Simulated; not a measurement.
# Charge state +1 of Cd_S in CdS (P6_3mc)

How does the lattice of CdS (P6_3mc) respond to Cd_S at charge +1, and which states lie at the filling edge? The model is a cell of 72 host atoms with 1 S taken out and 1 Cd put in.

Program: an electronic-structure code. Level of theory: plane-wave PAW DFT, r2SCAN; relaxation and single points of a defect supercell at fixed charge in a uniform background. Results are calculated unless marked as measured.

### Step 1. The starting structure

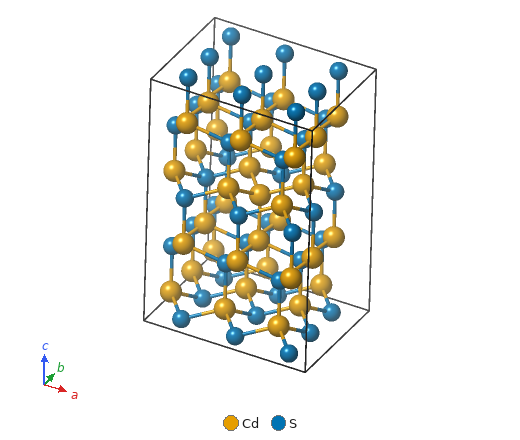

The cell as given, slightly off an axis (cadmium orange, sulfur blue). Some periodic images of atoms are drawn too.

The cell holds 72 atoms: 37 Cd and 35 S. Its edges and angles: a = 12.492 Å, b = 12.492 Å, c = 13.535 Å, α = 90.0°, β = 90.0°, γ = 120.0°. It derives from CdS (space group P6_3mc). Nearest the centre at fractional (0.556, 0.444, 0.438): Cd35 at 0.00 Å, Cd30 at 2.54 Å, Cd62 at 2.54 Å, Cd38 at 2.54 Å, Cd33 at 2.55 Å, S32 at 4.15 Å, S28 at 4.15 Å, S64 at 4.15 Å. The cell carries charge +1.

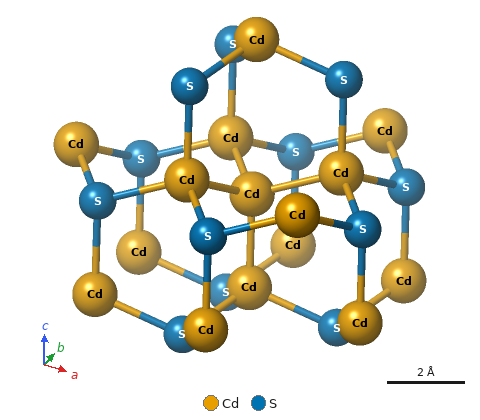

The atoms within 5 Å of the centre.

The host's dielectric constants go in as inputs: (6.29, 6.29, 6.38) for the electrons alone, (9.82, 9.82, 10.49) with the ions, computed on the host (DFPT, PBEsol, on the r2SCAN cell), and a cell off the functional's own equilibrium shifts the ionic part.

The cell's shortest repeat is 12.5 Å.

Spin is on, and the cell's moment is fixed at 1 μB.

### Step 2. Relaxing the atoms, r2SCAN

Random displacements of about 0.05 Å break the site symmetry at the start, so that the relaxation can reach a distorted minimum if there is one. Forces are taken at one point at (¼, ¼, ¼). The cell holds 1 electron fewer than the neutral one, with a uniform background that keeps it neutral on the whole. The electron count is odd, so at least one spin is unpaired; this run locks the moment at 1 μB.

Contents of qp1_M1.relax/input.yaml:

```yaml
crystal:
  lattice:
    - [12.49167814, -9.0e-08, 0.0]
    - [-6.245839, 10.81811065, 0.0]
    - [0.0, 0.0, 13.53501593]
  atoms:
    - { symbol: Cd, position: [0.22222222, 0.11111111, 0.25005261] }
    - { symbol: Cd, position: [0.11111111, 0.22222222, 5.261e-05] }
    - { symbol: S, position: [0.22222222, 0.11111111, 0.43844739] }
    - { symbol: S, position: [0.11111111, 0.22222222, 0.18844739] }
    - { symbol: Cd, position: [0.22222222, 0.11111111, 0.75005261] }
    - { symbol: Cd, position: [0.11111111, 0.22222222, 0.50005261] }
    - { symbol: S, position: [0.22222222, 0.11111111, 0.93844739] }
    - { symbol: S, position: [0.11111111, 0.22222222, 0.68844739] }
    - { symbol: Cd, position: [0.22222222, 0.44444444, 0.25005261] }
    - { symbol: Cd, position: [0.11111111, 0.55555556, 5.261e-05] }
    - { symbol: S, position: [0.22222222, 0.44444444, 0.43844739] }
    - { symbol: S, position: [0.11111111, 0.55555556, 0.18844739] }
    - { symbol: Cd, position: [0.22222222, 0.44444444, 0.75005261] }
    - { symbol: Cd, position: [0.11111111, 0.55555556, 0.50005261] }
    - { symbol: S, position: [0.22222222, 0.44444444, 0.93844739] }
    - { symbol: S, position: [0.11111111, 0.55555556, 0.68844739] }
    - { symbol: Cd, position: [0.22222222, 0.77777778, 0.25005261] }
    - { symbol: Cd, position: [0.11111111, 0.88888889, 5.261e-05] }
    - { symbol: S, position: [0.22222222, 0.77777778, 0.43844739] }
    - { symbol: S, position: [0.11111111, 0.88888889, 0.18844739] }
    - { symbol: Cd, position: [0.22222222, 0.77777778, 0.75005261] }
    - { symbol: Cd, position: [0.11111111, 0.88888889, 0.50005261] }
    - { symbol: S, position: [0.22222222, 0.77777778, 0.93844739] }
    - { symbol: S, position: [0.11111111, 0.88888889, 0.68844739] }
    - { symbol: Cd, position: [0.55555556, 0.11111111, 0.25005261] }
    - { symbol: Cd, position: [0.44444444, 0.22222222, 5.261e-05] }
    - { symbol: S, position: [0.55555556, 0.11111111, 0.43844739] }
    - { symbol: S, position: [0.44444444, 0.22222222, 0.18844739] }
    - { symbol: Cd, position: [0.55555556, 0.11111111, 0.75005261] }
    - { symbol: Cd, position: [0.44444444, 0.22222222, 0.50005261] }
    - { symbol: S, position: [0.55555556, 0.11111111, 0.93844739] }
    - { symbol: S, position: [0.44444444, 0.22222222, 0.68844739] }
    - { symbol: Cd, position: [0.55555556, 0.44444444, 0.25005261] }
    - { symbol: Cd, position: [0.44444444, 0.55555556, 5.261e-05] }
    - { symbol: Cd, position: [0.55555556, 0.44444444, 0.43844739] }
    - { symbol: S, position: [0.44444444, 0.55555556, 0.18844739] }
    - { symbol: Cd, position: [0.55555556, 0.44444444, 0.75005261] }
    - { symbol: Cd, position: [0.44444444, 0.55555556, 0.50005261] }
    - { symbol: S, position: [0.55555556, 0.44444444, 0.93844739] }
    - { symbol: S, position: [0.44444444, 0.55555556, 0.68844739] }
    - { symbol: Cd, position: [0.55555556, 0.77777778, 0.25005261] }
    - { symbol: Cd, position: [0.44444444, 0.88888889, 5.261e-05] }
    - { symbol: S, position: [0.55555556, 0.77777778, 0.43844739] }
    - { symbol: S, position: [0.44444444, 0.88888889, 0.18844739] }
    - { symbol: Cd, position: [0.55555556, 0.77777778, 0.75005261] }
    - { symbol: Cd, position: [0.44444444, 0.88888889, 0.50005261] }
    - { symbol: S, position: [0.55555556, 0.77777778, 0.93844739] }
    - { symbol: S, position: [0.44444444, 0.88888889, 0.68844739] }
    - { symbol: Cd, position: [0.88888889, 0.11111111, 0.25005261] }
    - { symbol: Cd, position: [0.77777778, 0.22222222, 5.261e-05] }
    - { symbol: S, position: [0.88888889, 0.11111111, 0.43844739] }
    - { symbol: S, position: [0.77777778, 0.22222222, 0.18844739] }
    - { symbol: Cd, position: [0.88888889, 0.11111111, 0.75005261] }
    - { symbol: Cd, position: [0.77777778, 0.22222222, 0.50005261] }
    - { symbol: S, position: [0.88888889, 0.11111111, 0.93844739] }
    - { symbol: S, position: [0.77777778, 0.22222222, 0.68844739] }
    - { symbol: Cd, position: [0.88888889, 0.44444444, 0.25005261] }
    - { symbol: Cd, position: [0.77777778, 0.55555556, 5.261e-05] }
    - { symbol: S, position: [0.88888889, 0.44444444, 0.43844739] }
    - { symbol: S, position: [0.77777778, 0.55555556, 0.18844739] }
    - { symbol: Cd, position: [0.88888889, 0.44444444, 0.75005261] }
    - { symbol: Cd, position: [0.77777778, 0.55555556, 0.50005261] }
    - { symbol: S, position: [0.88888889, 0.44444444, 0.93844739] }
    - { symbol: S, position: [0.77777778, 0.55555556, 0.68844739] }
    - { symbol: Cd, position: [0.88888889, 0.77777778, 0.25005261] }
    - { symbol: Cd, position: [0.77777778, 0.88888889, 5.261e-05] }
    - { symbol: S, position: [0.88888889, 0.77777778, 0.43844739] }
    - { symbol: S, position: [0.77777778, 0.88888889, 0.18844739] }
    - { symbol: Cd, position: [0.88888889, 0.77777778, 0.75005261] }
    - { symbol: Cd, position: [0.77777778, 0.88888889, 0.50005261] }
    - { symbol: S, position: [0.88888889, 0.77777778, 0.93844739] }
    - { symbol: S, position: [0.77777778, 0.88888889, 0.68844739] }
  host:
    repeats: [3, 3, 2]
    atoms:
      - { symbol: Cd, position: [0.66666667, 0.33333333, 0.50010522] }
      - { symbol: Cd, position: [0.33333333, 0.66666667, 0.00010522] }
      - { symbol: S, position: [0.66666667, 0.33333333, 0.87689478] }
      - { symbol: S, position: [0.33333333, 0.66666667, 0.37689478] }
total_charge: 1
basis:
  ecutwfc: 500
  xc_grid: 2
hamiltonian:
  xc: r2scan
  pseudopotentials: { kind: paw, paw: { folder: soft_1 } }
kpoints:
  mp_grid: { grid: [1, 1, 1], shift: [0.25, 0.25, 0.25] }
magnetization:
  spin_polarized: true
  initial_magnetization: 1
  spin_locking: { lock_magnetization: hard }
scf:
  occupations: { method: fixed }
  max_iter: 80
output:
  forces: true
  charged_corrections:
    epsilon: [6.29, 6.29, 6.38]
    static_epsilon: [9.82, 9.82, 10.49]
    defect_position: [0.555556, 0.444444, 0.438447]
relax:
  f_tol: 0.02
  max_steps: 80
  random_displacement: { amplitude: 0.05, seed: 1501 }
checkpoint:
  write: "../qp1_M1.relax.run"
  compress: false
  write_wavefunctions: true
  write_every: 100000
```

Command:

```
$ dft run input.yaml --threads 32 --pin off --max-ram 56524MiB --backend cuda --events-out ev --progress --plain --runs-dir out --max-vram 78GiB
```

Output:

```text
Warning: This run holds its total moment fixed (magnetization.spin_locking.lock_magnetization: hard) and mixes its density by anderson or broyden (scf.mixing.algorithm, typed or taken by auto). Slabs  [...]
Engine: dft, aarch64-unknown-linux-gnu
[...]
Pseudopotential: Cd, paw, valence charge 20, recommended cutoff 500 eV (meta_gga), soft_1/Cd.paw
Pseudopotential: S, paw, valence charge 6, recommended cutoff 500 eV (meta_gga), soft_1/S.paw
Functional definition: r2SCAN
[...]
Crystal: 72 atoms, lattice volume = 1829.073 Å³
Basis set: ecut = 500 eV, 46549 PW (Γ), exchange–correlation on 192×192×200 points (8 copies of the dense FFT grid, shifted against one another)
Bands: 570, of which v1, the nominal top of the filled ones, is band 475 counted from 1 (474 counted from 0)
[...]
spin=Collinear: Resta preconditioning applied to the charge; magnetization (m = ρ↑ − ρ↓) channel mixes plain (no charge-response kernel on spin).
SCF iter   2: F=—  HF=-337688.979344 eV  |F-HF|=—  |Δ(HF+E_count)|=    1.20e0  Δρ=1.10e-2 (↑1.09e-2 ↓1.10e-2)  dr2=7.82e0  dr2_τ=1.22e-1  dr2_m=1.53e-3  M=1.000 μB ∫|m|=1.152 μB  β_m=1.20  ethr=1.89e- [...]
[...]
SCF iter  11: F=-337689.477531 eV  HF=-337689.477527 eV  |F-HF|=3.87e-6  |Δ(HF+E_count)|=   2.08e-5  Δρ=1.08e-5 (↑1.04e-5 ↓1.08e-5)  dr2=7.04e-6  dr2_τ=1.06e-7  dr2_m=9.45e-8  M=1.000 μB ∫|m|=1.114 μB [...]
SCF 1 converged in 11 iterations: F = -337689.477531 eV  dr2 = 7.04e-6
[...]
relax step   1: F+E_penalty+E_count = -337689.47753060 eV  Δ(F+E_penalty+E_count) = +0.000e0 eV  max|allowed force component| = 2.597e0 eV/Å  Δτ_max = 0.0000 Å  (11 SCF iters, dr2 threshold 1.00e-5 eV [...]
[...]
relax step   8: F+E_penalty+E_count = -337691.28830525 eV  Δ(F+E_penalty+E_count) = -1.086e-3 eV  max|allowed force component| = 1.308e-2 eV/Å  Δτ_max = 0.0260 Å  (9 SCF iters, accepted)
[...]
SCF converged after 2 iterations
[...]
```

Wall time 19 s (1 × NVIDIA GB200 with 32 threads of Arm Neoverse V2, shared host); peak memory 4.6 GiB.

Step by step:

| step | energy less that of the first step (eV) | largest force component (eV/Å) |
| --- | --- | --- |
| 1 | 0.0000 | 2.5968 |
| 2 | -1.4306 | 0.7450 |
| 3 | -1.7567 | 0.2339 |
| 4 | -1.7922 | 0.1070 |
| 5 | -1.8075 | 0.0619 |
| 6 | -1.8097 | 0.0266 |
| 7 | -1.8077 | 0.0710 |
| 8 | -1.8108 | 0.0131 |

Relaxation step 7 was tried and not accepted.

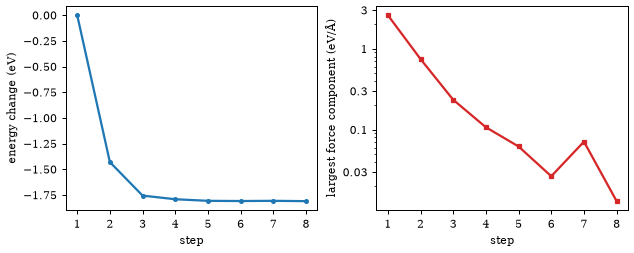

Energy and largest force along the relaxation.

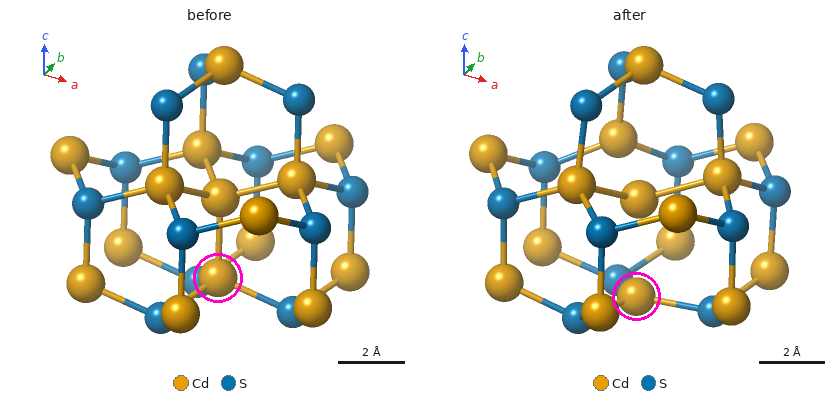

Before and after: the atoms that start within 5 Å of the centre. Cd33, which moves most, is ringed if it is among them.

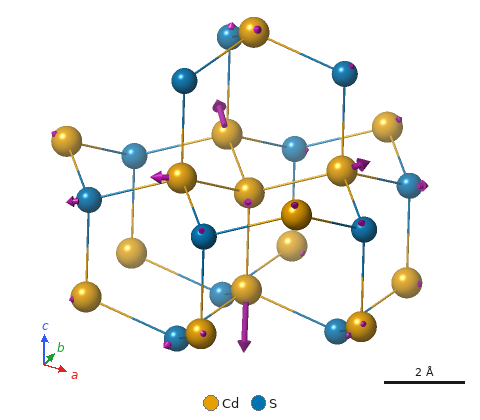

Displacements in the relaxation from the typed sites near the centre, exaggerated, the mean shift taken out; the longest in the cell stands for 0.63 Å.

The atoms that moved most (Å, from the sites as typed, ahead of the random displacement, the mean shift of all atoms taken out):

```
atom      dx      dy      dz  length
Cd33   0.042  -0.052  -0.624   0.627
Cd38  -0.381   0.232   0.206   0.491
Cd62   0.066   0.233   0.048   0.247
Cd30  -0.150  -0.177   0.006   0.233
 S67   0.024   0.155  -0.024   0.159
  S3  -0.122  -0.095  -0.027   0.157
Cd35  -0.047   0.037  -0.087   0.106
 S28   0.000  -0.100  -0.033   0.105
```

The largest force component ends at 0.0131 eV/Å, within the tolerance of 0.02 eV/Å. The energy fell by 1.81 eV, counted from the randomly displaced start.

Neighbours of Cd35 at the end:

```
atom  distance (Å)
Cd62         2.777
Cd30         2.780
Cd38         3.009
Cd33         3.089
 S36         4.045
 S43         4.128
 S11         4.130
 S60         4.144
 S59         4.158
 S27         4.181
 S28         4.188
```

### Step 3. Single point on the relaxed structure

The relaxed structure is kept and the sampling changed to a 2×2×2 shifted mesh. This run also reports how far each state near the gap is spread, and the spin density at the nuclei.

The sampling is now a 2×2×2 shifted mesh.

Contents of qp1_M1.point/input.yaml:

```yaml
crystal:
  checkpoint: "../qp1_M1.relax.run"
  host: checkpoint
total_charge: 1
basis:
  ecutwfc: 500
  xc_grid: 2
hamiltonian:
  xc: r2scan
  pseudopotentials: { kind: paw, paw: { folder: soft_1 } }
kpoints:
  mp_grid: { grid: [2, 2, 2], shift: [0.5, 0.5, 0.5] }
magnetization:
  spin_polarized: true
  initial_magnetization: 1
  spin_locking: { lock_magnetization: hard }
scf:
  occupations: { method: fermi_dirac, width: 0.01 }
  max_iter: 80
output:
  forces: true
  eigenvalues: true
  charged_corrections:
    epsilon: [6.29, 6.29, 6.38]
    static_epsilon: [9.82, 9.82, 10.49]
    defect_position: [0.555556, 0.444444, 0.438447]
  eigenstates: { localisation: true }
  populations: true
  efg: {}
  band_densities: [{ bands: [v1, v1] }, { bands: [c1, c1] }]
  write_density: true
  write_potential: true
  volumetric_format: npy
  elf: true
checkpoint:
  read: "../qp1_M1.relax.run"
  write: "../qp1_M1.point.run"
  compress: false
  write_wavefunctions: false
  write_every: 100000
```

Output:

```text
[...]
crystal.checkpoint: the structure is that of <dir>, a `relax` run, at its step 8: its result, under r2scan at a charge of 1 e; 72 atoms read, 0 with a starting moment; crystal.structure_sha256 for thi [...]
Cd: output.efg is read without spin–orbit coupling, which moves field gradients at and beside such atoms by some per cent and up to a factor of two; PAW files take it under magnetization.noncollinear  [...]
[...]
Crystal: 72 atoms, lattice volume = 1829.073 Å³
Basis set: ecut = 500 eV, 46549 PW (Γ), exchange–correlation on 192×192×200 points (8 copies of the dense FFT grid, shifted against one another)
[...]
k-points: 4 of 8 (time reversal used)
[...]
SCF iter   1: F=—  HF=-337690.485536 eV  |F-HF|=—  |Δ(HF+E_count)|=         —  Δρ=4.40e-4 (↑4.40e-4 ↓4.01e-4)  dr2=1.24e-2  dr2_τ=1.08e-4  dr2_m=5.55e-4  M=1.000 μB ∫|m|=1.114 μB  β_m=1.20  ethr=1.53e [...]
[...]
SCF 1 converged in 11 iterations: F = -337690.495456 eV  dr2 = 1.25e-8
[...]
SCF converged after 11 iterations
[...]
--- Löwdin populations: 72 sites ---
[...]
spilling = 0.007330 (of n_electrons = 949.000000)
--- Band densities, each state counted as filled ---
[...]
```

Run time: 21 s. Hardware: 1 × NVIDIA GB200 with 32 threads; peak memory 6 GiB.

Under r2SCAN at a 2×2×2 shifted mesh the largest force component on this structure is 0.05 eV/Å.

States next to the filling edge at the first k-point, on the run's own zero (eigenstates.tsv). The participation number counts the atoms that a state is spread over, of 72; bands count from 0.

| spin | band | energy (eV) | occupation | participation | largest share on | share |
| --- | --- | --- | --- | --- | --- | --- |
| down | 468 | 5.956 | 1.00 | 33.5 | Cd35 | 0.11 |
| down | 469 | 5.991 | 1.00 | 48.4 | S47 | 0.04 |
| down | 470 | 6.023 | 1.00 | 43.8 | S63 | 0.04 |
| down | 471 | 6.048 | 1.00 | 24.7 | Cd35 | 0.14 |
| down | 472 | 6.168 | 1.00 | 44.1 | S20 | 0.04 |
| down | 473 | 6.204 | 1.00 | 45.4 | S56 | 0.04 |
| down | 474 | 8.612 | 0.00 | 10.5 | Cd35 | 0.21 |
| down | 475 | 8.868 | 0.00 | 9.4 | Cd35 | 0.25 |
| down | 476 | 8.935 | 0.00 | 10.8 | Cd35 | 0.25 |
| down | 477 | 9.317 | 0.00 | 53.8 | Cd35 | 0.06 |
| down | 478 | 9.806 | 0.00 | 57.2 | Cd38 | 0.04 |
| up | 469 | 5.981 | 1.00 | 47.2 | S47 | 0.04 |
| up | 470 | 6.003 | 1.00 | 43.1 | S39 | 0.04 |
| up | 471 | 6.022 | 1.00 | 39.4 | S56 | 0.05 |
| up | 472 | 6.161 | 1.00 | 44.0 | S20 | 0.04 |
| up | 473 | 6.196 | 1.00 | 44.2 | S23 | 0.04 |
| up | 474 | 7.977 | 1.00 | 7.3 | Cd35 | 0.27 |
| up | 475 | 8.800 | 0.00 | 8.3 | Cd35 | 0.26 |
| up | 476 | 8.806 | 0.00 | 9.0 | Cd35 | 0.26 |
| up | 477 | 9.257 | 0.00 | 66.0 | Cd35 | 0.04 |
| up | 478 | 9.788 | 0.00 | 55.6 | Cd37 | 0.04 |
| up | 479 | 9.837 | 0.00 | 60.4 | Cd17 | 0.03 |

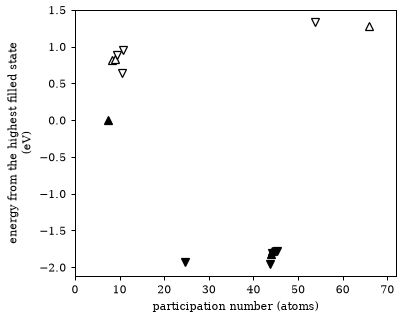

States next to the filling edge at the first k-point: energy against spread. Filled marks are occupied, open marks empty; triangles up and down are the spins.

Under r2SCAN at the first k-point of a 2×2×2 shifted mesh, the highest filled state is spin up, spread over 7 of 72 atoms, and the lowest empty one, 0.64 eV above it, is spin down, spread over 10 of 72 atoms.

The largest moments in the atoms' spheres: Cd35 0.08, Cd62 0.05, Cd30 0.05, S67 0.05, S3 0.05, S64 0.02 μB.

Isotropic hyperfine couplings from the contact spin densities (Fermi contact term with core polarisation, no dipolar part), the largest:

```csv
atom,isotope,distance from the centre (Å),contact spin density (e/Å³),A (MHz)
Cd62,111Cd,2.72,11.6,-1634.8
Cd30,111Cd,2.72,11.0,-1558.5
Cd35,111Cd,0.11,-2.15,303.2
Cd22,111Cd,6.43,0.820,-115.7
Cd46,111Cd,6.38,0.464,-65.5
Cd14,111Cd,6.37,0.408,-57.5
S67,33S,4.30,0.773,39.3
S3,33S,4.31,0.756,38.5
Cd61,111Cd,5.95,0.184,-26.0
Cd29,111Cd,5.94,0.153,-21.6
```

From the caveats of place-levels on the r2SCAN run of this state at a 2×2×2 shifted mesh, each cut to its opening words:

- charge +1 (1 μB): it parts from the run at its places by a charge that spreads by about 4.1 Å along one vector (2.3 Å or more is wide), by its potential at epsilon [6.29, 6.29, [...]
- charge +1 (1 μB): flagged: stability check not made

### Step 4. Results

```yaml
charge: +1
total_moment: 1.00 μB, locked in the input
energy_gained_in_the_first_finished_relaxation_of_this_state_as_set_up: 1.81 eV, from the randomly displaced start
largest_displacement_from_the_ideal_sites: 0.63 Å
neighbours_of_cd35: Cd 2.78, Cd 2.78, Cd 3.01, Cd 3.09, S 4.04, S 4.13, S 4.13, S 4.14, S 4.16, S 4.18 Å
move_of_cd35_off_its_site: 0.11 Å
highest_filled_state_at_the_first_k_point: spin up, spread over 7 of 72 atoms
lowest_empty_state_at_the_first_k_point: 0.64 eV above it, spin down, spread over 10 of 72 atoms
largest_contact_hyperfine_coupling: -1635 MHz (111Cd, Cd62)
```

What this shows: At charge +1 the cell relaxes by 1.81 eV from its start (a figure that depends in part on that start) in its first finished relaxation; after the last one (r2SCAN) atoms stand up to 0.63 Å from the ideal sites; at the first k-point the highest filled state is spread over 7 of 72 atoms and the lowest empty one lies 0.64 eV above it. place-levels (r2SCAN) holds charge +1 at 1 μB, and puts (+2/+1) at 1.51 eV (no change of the lowest state) and (+1/0) at 1.48 eV (no change of the lowest state) above the valence top, with a gap of 1.63 eV. The energy fell by 1.811 eV from the randomly displaced start; against the sites as typed, Cd33 ends farthest off, by 0.63 Å, once the mean shift is taken out. Against a neutral run at the same places, place-levels reads the difference in charge as wide (4.08 Å where it is widest against the cell, wide from 2.34 Å); the carrier so read can be that of either run. What this leaves open: r2SCAN makes the gap too small and tends to spread out bound carriers; spin–orbit coupling, which can matter with heavy atoms, is left out.

[Logs are printed without paths, hosts, clocks, repeated set-up lines and the standing remarks that a program may print on its own settings, such as how far it seeks lower states.]

[Hosts, paths, dates, database ids (printed as entryN), source tags and the programs' standing remarks are cut or masked in the printed files.]

[A defect's name tells the site on which it was built; relaxed atoms can leave that site.]

[For some hosts the program warned that the k-mesh of the response run may be too coarse for force constants and the static dielectric constant; such warnings are not shown here.]
